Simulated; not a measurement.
**WHO₂ (quartet): geometry optimisation**

Where does this start of WHO₂ (quartet) end when it is relaxed?

The runs use an electronic-structure code, Gaussian basis; UKS PBE0/def2-TZVP.

### 1 The system as given

4 atoms, charge 0, spin multiplicity 4.

Atoms are counted from 1 here; the program's logs count them from 0.

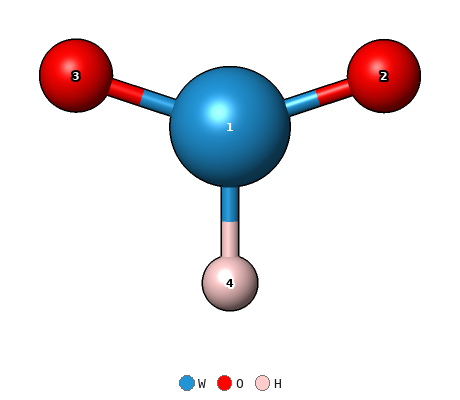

The starting geometry (tungsten blue, oxygen red, hydrogen pink); atoms are numbered from 1 in the order of the file.

As a file:

```
W    -0.0355   -0.0623   -0.0011
O     1.6392   -0.3972    0.0088
O    -1.1775    1.2075    0.0058
H    -0.8525   -1.4965   -0.0270
```

The start was built by rule and, where that kept it together, relaxed with GFN2-xTB. Sticks and bond lists go by distance. No spin-orbit coupling is included. Elements past krypton take def2 core potentials. 

### 2 Relaxation

File in.yaml:

```yaml
crystal:
  periodic: [false, false, false]
  atoms:
    - {symbol: W, position_ang: [-0.035503, -0.062319, -0.001125]}
    - {symbol: O, position_ang: [1.639190, -0.397198, 0.008835]}
    - {symbol: O, position_ang: [-1.177536, 1.207544, 0.005792]}
    - {symbol: H, position_ang: [-0.852535, -1.496464, -0.027011]}
basis:
  gaussian: {orbitals: def2-TZVP}
magnetization: {spin_polarized: true, initial_magnetization: 3}
hamiltonian: {xc: pbe0}
relax: {f_tol: 0.004, max_steps: 80}
```

On the command line:

```bash
$ dft run in.yaml --threads 1 --pin off --events-out ev --progress --plain --max-ram 2176MiB
```

Output, shortened:

```text
Functional definition: PBE0
  name "PBE0"
  cite "Adamo & Barone, J. Chem. Phys. 110, 6158 (1999) doi:10.1063/1.478522"
  cite "Perdew, Burke & Ernzerhof, Phys. Rev. Lett. 77, 3865 (1996) doi:10.1103/PhysRevLett.77.3865"
  parent pbe
[...]
746 factors; their error is unknown
[...]
mean field -5931.21734735 eV, -217.9682171917 hartree, gradient 5.2e-6 eV, S^2 3.768244; 4 other end points of the search recorded, 0 dependent functions left out
[...]
reference -5931.21737880 eV, -217.9682183474 hartree; 17, 14 occupied and 91, 94 virtual orbitals, 746 factors
relax step   1: F+E_penalty+E_count = -5931.21734735 eV  Δ(F+E_penalty+E_count) = +0.000e0 eV  max|allowed force component| = 2.683e0 eV/Å  Δτ_max = 0.0000 Å  (208 SCF iters, accepted)
[...]
relax step   3: F+E_penalty+E_count = -5931.38324323 eV  Δ(F+E_penalty+E_count) = -8.408e-3 eV  max|allowed force component| = 3.456e-2 eV/Å  Δτ_max = 0.0220 Å  (65 SCF iters, accepted)
[...]
relax step   4: F+E_penalty+E_count = -5931.38330901 eV  Δ(F+E_penalty+E_count) = -6.578e-5 eV  max|allowed force component| = 2.194e-3 eV/Å  Δτ_max = 0.0020 Å  (67 SCF iters, accepted)
746 factors; their error is unknown
[...]
mean field -5931.38330901 eV, -217.9743161702 hartree, gradient 2.1e-5 eV, S^2 3.771295; 5 other end points of the search recorded, 0 dependent functions left out
[...]
reference -5931.38333946 eV, -217.9743172892 hartree; 17, 14 occupied and 91, 94 virtual orbitals, 746 factors
Total energy: -5931.38333946 eV, -217.9743172892 hartree
Atom 0 at    -0.030608    -0.053726    -0.000969 Å, force    -0.001162    -0.002040    -0.000037 eV/Å
Atom 1 at     1.692501    -0.403495     0.009209 Å, force     0.001846     0.001189     0.000031 eV/Å
Atom 2 at    -1.210138     1.250193     0.006073 Å, force     0.000082     0.002194     0.000030 eV/Å
Atom 3 at    -0.878140    -1.541409    -0.027822 Å, force    -0.000765    -0.001343    -0.000024 eV/Å
Dipole moment:     0.044324     0.077803     0.001404 e Å
```

Wall time 33 s (1 thread of Intel Xeon 6975P-C, shared host); peak memory 0.29 GiB.

Energy and force along the way:

| step | energy from step 1 (eV) | largest force component (eV/Å) |
| --- | --- | --- |
| 1 | 0.0000 | 2.6834 |
| 2 | -0.1575 | 0.5487 |
| 3 | -0.1659 | 0.0346 |
| 4 | -0.1660 | 0.0022 |

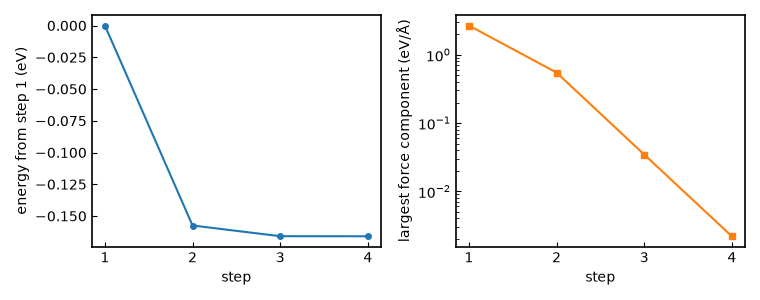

Energy and force, step by step.

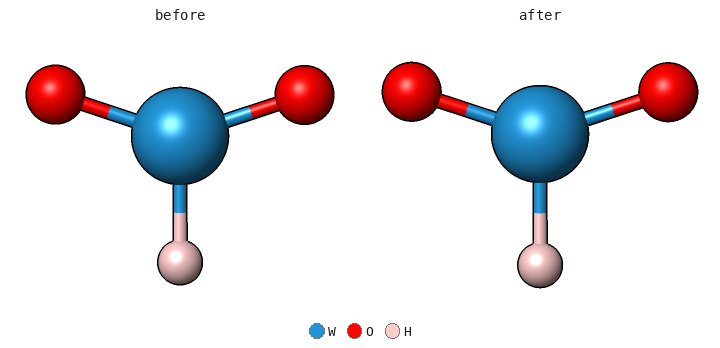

Before and after, at one scale.

Bonds that changed most:

| bond | before (Å) | after (Å) | change (Å) |
| --- | --- | --- | --- |
| W1–H4 | 1.651 | 1.712 | +0.062 |
| W1–O2 | 1.708 | 1.758 | +0.050 |
| W1–O3 | 1.708 | 1.758 | +0.050 |

Mulliken charges at the end point, from the report:

| atom | value (e) |
| --- | --- |
| W1 | 0.91 |
| O2 | -0.41 |
| O3 | -0.41 |
| H4 | -0.08 |

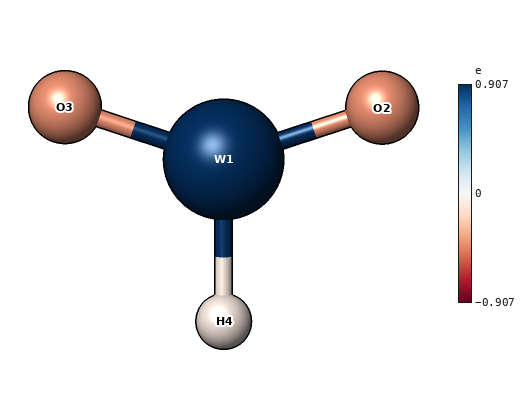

Mulliken charges at the end point, from the report, as colours on the atoms.

At the end: Bond lengths: W1–O2 1.758 Å, W1–O3 1.758 Å, W1–H4 1.712 Å. Angles: O2–W1–O3 143.6°, O2–W1–H4 108.2°, O3–W1–H4 108.2°.

### 3 Summary of results

| quantity | value |
| --- | --- |
| steps | 4 |
| energy gained | 0.166 eV |
| shift from the start (rms) | 0.046 Å |
| total energy | -5931.3833 eV |
| dipole moment | 0.43 D |
| ⟨S²⟩ | 3.771 |

In words: The bonds of the start are those of the end. W1–H4 went from 1.651 to 1.712 Å. No vibrations were run, so this is a stationary point, not a proven minimum, and this spin need not be the ground state's.
